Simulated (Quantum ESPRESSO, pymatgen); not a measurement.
# How much do settings move the PBE cell of Al2O3 (corundum)?, part 2 of 2

The experiment: a structure determination of Al2O3 (corundum) (doi:10.1107/S1600576714003379, 2014; from the Crystallography Open Database) gives coordinates of symmetry R-3c and, in the standard setting, a = 4.7582 Å, c = 12.9897 Å, at 298 K. The entry comes from a compilation or from a paper whose title names another subject. Of 10 other database entries left by a screen for date, conditions and known doubts (one for each paper, copies merged, outliers from papers on other subjects dropped), 10 agree within 0.3 % on the edges; their volumes differ by -0.2 to +0.5 %. An edge of 4.76026 Å at 300 K is reported in pmc:8703277. The database also has entries of this formula in Pna2_1 and C2/m, which weren't examined. The calculations give a static lattice, without the thermal and zero-point expansion that the measured cell holds, so a cell somewhat smaller than measured can be the better one. Before PBE is judged against this, how far do numerical settings move its result?

Plane-wave DFT relaxations.

So far. Step 3 (PBE, k-mesh 4×4×4): PBE, k-mesh 4×4×4: volume error +3.6 %, against +3.6 % for PBE; the edges move by 0.00 % at most. Step 4 (PBE, cutoff 735 eV): PBE, cutoff 735 eV: volume error +3.6 %, against +3.6 % for PBE; the edges move by 0.03 % at most.

## 5. PBE, cutoff 408 eV

Level of this step: DFT, PBE, plane waves, GBRV 1.5 ultrasoft potentials, scalar-relativistic, no spin, cell and ions relaxed at zero pressure, no thermal or zero-point expansion (Quantum ESPRESSO).

This run takes the base input with another plane-wave cutoff, for wavefunctions and density alike. Stress converges more slowly with the basis than energy does, so cells feel a low cutoff first.

Input file pw.in:

```
&control
  calculation = 'vc-relax'
  pseudo_dir = './'
  outdir = './tmp'
  disk_io = 'none'
  tstress = .true.
  tprnfor = .true.
  forc_conv_thr = 3.89e-04
  etot_conv_thr = 1.0e-4
  nstep = 60
/
&system
  ibrav = 0
  nat = 10
  ntyp = 2
  ecutwfc = 30
  ecutrho = 180
  occupations = 'smearing'
  smearing = 'fd'
  degauss = 0.00367
/
&electrons
  conv_thr = 5.0e-08
  mixing_beta = 0.4
  electron_maxstep = 120
/
&ions
/
&cell
  press_conv_thr = 0.15
/
ATOMIC_SPECIES
  Al 26.982 al_pbe_v1.uspp.F.UPF
  O 15.999 o_pbe_v1.2.uspp.F.UPF
CELL_PARAMETERS angstrom
  2.37907600 1.37356017 4.32990000
  -2.37907600 1.37356017 4.32990000
  0.00000000 -2.74712034 4.32990000
ATOMIC_POSITIONS crystal
  Al 0.35229000 0.35229000 0.35229000
  Al 0.14771000 0.14771000 0.14771000
  Al 0.64771000 0.64771000 0.64771000
  Al 0.85229000 0.85229000 0.85229000
  O 0.55621000 0.94379000 0.25000000
  O 0.25000000 0.55621000 0.94379000
  O 0.94379000 0.25000000 0.55621000
  O 0.44379000 0.05621000 0.75000000
  O 0.75000000 0.44379000 0.05621000
  O 0.05621000 0.75000000 0.44379000
K_POINTS automatic
  7 7 7 0 0 0
```

The run is started by

```console
> OMP_NUM_THREADS=1 mpirun -n 8 pw.x -nk 8 -in pw.in > pw.x.log
```

What it wrote:

```text
[banner, memory and clock lines left out]
Program PWSCF v.7.5 starts

          URL

     Message from routine setup:
     using ibrav=0 with symmetry is DISCOURAGED, use correct ibrav instead

     G-vector sticks info

     bravais-lattice index     =            0
     lattice parameter (alat)  =       9.6902  a.u.
     unit-cell volume          =     572.9038 (a.u.)^3
     number of atoms/cell      =           10
[...]
Total force =     0.000228     Total SCF correction =     0.000005

     Computing stress (Cartesian axis) and pressure

          total   stress  (Ry/bohr**3)                   (kbar)     P=       -3.81
[...]
0.00000000  -0.00002261  -0.00000000            0.00       -3.33       -0.00
   0.00000000  -0.00000000  -0.00003258            0.00       -0.00       -4.79

     Message from routine punch:
     Nothing written, as per user request (disk_io='none')

     [... timings left out ...]
[key lines of the parts left out:]
!    total energy              =    -221.87561878 Ry
the Fermi energy is    12.5630 ev
convergence has been achieved in  11 iterations
```

Run time: 82 s. Hardware: 8 MPI ranks of Arm Neoverse N1, shared host; peak memory 0.62 GiB; 10 min of CPU time.

Conventional cell: a = 4.7516 Å (-0.14 %), c = 12.9559 Å (-0.26 %); volume 8.444 Å³ an atom.

The last calculation, on a fresh basis, leaves -0.38 GPa. That residue limits the comparison, and a cutoff test may show a larger error.

PBE, cutoff 408 eV: volume error -0.5 %, against +3.6 % for PBE; the edges move by 1.41 % at most.

## 6. PBE, k-mesh 9×9×9

This run takes the base input with another k-mesh, to see whether the cell has converged in Brillouin-zone sampling.

pw.in, as its differences from that of step 5:

```diff
@@ -15,4 +15,4 @@
   ntyp = 2
-  ecutwfc = 30
-  ecutrho = 180
+  ecutwfc = 40
+  ecutrho = 240
   occupations = 'smearing'
@@ -50,2 +50,2 @@
 K_POINTS automatic
-  7 7 7 0 0 0
+  9 9 9 0 0 0
```

What it wrote:

```text
[banner, memory and clock lines left out]
Program PWSCF v.7.5 starts

          URL

     Message from routine setup:
     using ibrav=0 with symmetry is DISCOURAGED, use correct ibrav instead

     G-vector sticks info

     bravais-lattice index     =            0
     lattice parameter (alat)  =       9.6902  a.u.
     unit-cell volume          =     572.9038 (a.u.)^3
     number of atoms/cell      =           10
[...]
Total force =     0.000180     Total SCF correction =     0.000004

     Computing stress (Cartesian axis) and pressure

          total   stress  (Ry/bohr**3)                   (kbar)     P=        0.95
[...]
0.00000000   0.00000630   0.00000000            0.00        0.93        0.00
   0.00000000   0.00000000   0.00000669            0.00        0.00        0.98

     Message from routine punch:
     Nothing written, as per user request (disk_io='none')

     [... timings left out ...]
[key lines of the parts left out:]
!    total energy              =    -221.93660865 Ry
the Fermi energy is    11.7425 ev
convergence has been achieved in  11 iterations
```

Run time: 3 min. Hardware: 8 MPI ranks; peak memory 0.76 GiB; 23 min of CPU time.

Conventional cell: a = 4.8163 Å (+1.22 %), c = 13.1410 Å (+1.17 %); volume 8.799 Å³ an atom.

PBE, k-mesh 9×9×9: volume error +3.6 %, against +3.6 % for PBE; the edges move by 0.00 % at most.

## 7. PBE (QE, PseudoDojo)

Quantum ESPRESSO runs PBE again with another set of potentials, PseudoDojo 0.4.1 norm-conserving, and a cutoff of 1143 eV that wasn't tested.

pw.in, as its differences from that of step 6:

```diff
@@ -15,4 +15,4 @@
   ntyp = 2
-  ecutwfc = 40
-  ecutrho = 240
+  ecutwfc = 84
+  ecutrho = 336
   occupations = 'smearing'
@@ -32,4 +32,4 @@
 ATOMIC_SPECIES
-  Al 26.982 al_pbe_v1.uspp.F.UPF
-  O 15.999 o_pbe_v1.2.uspp.F.UPF
+  Al 26.982 Al.upf
+  O 15.999 O.upf
 CELL_PARAMETERS angstrom
@@ -50,2 +50,2 @@
 K_POINTS automatic
-  9 9 9 0 0 0
+  7 7 7 0 0 0
```

What it wrote:

```text
[banner, memory and clock lines left out]
Program PWSCF v.7.5 starts

          URL

     Message from routine setup:
     using ibrav=0 with symmetry is DISCOURAGED, use correct ibrav instead

     G-vector sticks info

     bravais-lattice index     =            0
     lattice parameter (alat)  =       9.6902  a.u.
     unit-cell volume          =     572.9038 (a.u.)^3
     number of atoms/cell      =           10
[...]
Total force =     0.000236     Total SCF correction =     0.000007

     Computing stress (Cartesian axis) and pressure

          total   stress  (Ry/bohr**3)                   (kbar)     P=        0.34
[...]
-0.00000000   0.00000224   0.00000000           -0.00        0.33        0.00
   0.00000000  -0.00000000   0.00000242            0.00       -0.00        0.36

     Message from routine punch:
     Nothing written, as per user request (disk_io='none')

     [... timings left out ...]
[key lines of the parts left out:]
!    total energy              =    -218.24424207 Ry
the Fermi energy is    12.0178 ev
convergence has been achieved in  11 iterations
```

Wall time 7 min (8 MPI ranks); peak memory 1.1 GiB; 52 min of CPU time.

Conventional cell: a = 4.8003 Å (+0.88 %), c = 13.0985 Å (+0.84 %); volume 8.713 Å³ an atom.

PBE (QE, PseudoDojo): volume error +2.6 %, against +3.6 % for PBE; the edges move by 0.33 % at most; the session doesn't test why.

## 8. All runs together

| run | Δa (%) | Δc (%) | c/a | ΔV (%) | largest atom shift from the start (Å) | wall time |
| --- | --- | --- | --- | --- | --- | --- |
| PBE | +1.22 | +1.16 | 2.7285 | +3.6 | 0.001 | 3.4 min |
| PBE, k-mesh 4×4×4 | +1.22 | +1.16 | 2.7284 | +3.6 | 0.001 | 45 s |
| PBE, cutoff 735 eV | +1.20 | +1.14 | 2.7284 | +3.6 | 0.001 | 3 min |
| PBE, cutoff 408 eV | -0.14 | -0.26 | 2.7266 | -0.5 | 0.003 | 82 s |
| PBE, k-mesh 9×9×9 | +1.22 | +1.17 | 2.7285 | +3.6 | 0.001 | 3 min |
| PBE (QE, PseudoDojo) | +0.88 | +0.84 | 2.7287 | +2.6 | 0.003 | 7 min |

The measured c/a is 2.7300. Shifts are changes of fractional coordinates times the final cell. Quantum ESPRESSO times are on 8 MPI ranks of Arm Neoverse N1, shared host.

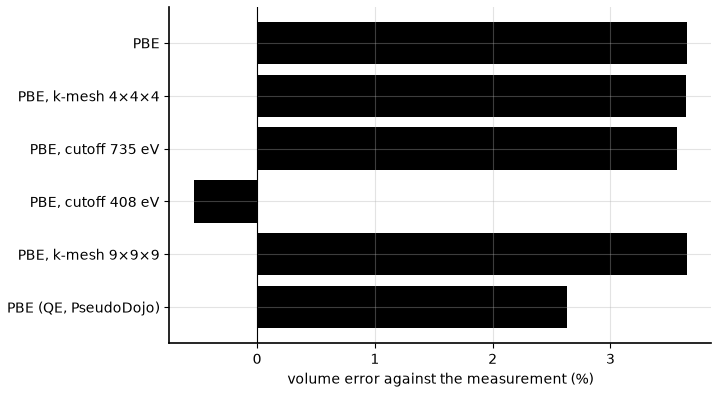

Volume error of each run; bars to the left are cells smaller than measured.

## 9. Summary of results

* measured volume: 8.490 Å³ an atom
* PBE, base settings: 8.799 Å³ an atom (+3.6 %)
* range over the runs of the table: -0.5 to +3.6 %

**Reading.** Among the runs of the table, settings and potentials move the PBE volume by 4.2 points at most (PBE, cutoff 408 eV) and single edges by 1.42 %, against a volume error of +3.6 % in the base run. A denser mesh and a higher cutoff move no edge by more than 0.03 %. With other potentials the volume differs by -1.0 points (PBE (QE, PseudoDojo)); their own cutoffs and meshes weren't tested, so this compares set-ups and not programs. Thermal and zero-point motion add to the measured volume, from a few tenths of a percent in stiff or open networks to a few percent in soft salts, soft metals and crystals of the lightest elements. A static lattice lacks it, so the fair target lies below the measured volume, by an amount that wasn't calculated. The other entries differ from the reference by up to 0.5 % in volume. The series held 10 more runs that this account leaves out, of which 2 used unsound settings on purpose. Their results may lie outside the ranges given here.

[Logs are printed without paths, hosts, clocks, repeated set-up lines and the standing remarks that a program may print on its own settings, such as how far it seeks lower states.]

[Hosts, paths, dates, database ids (printed as entryN), source tags and the programs' standing remarks are cut or masked in the printed files.]

[Quantum ESPRESSO's closing line is left out.]
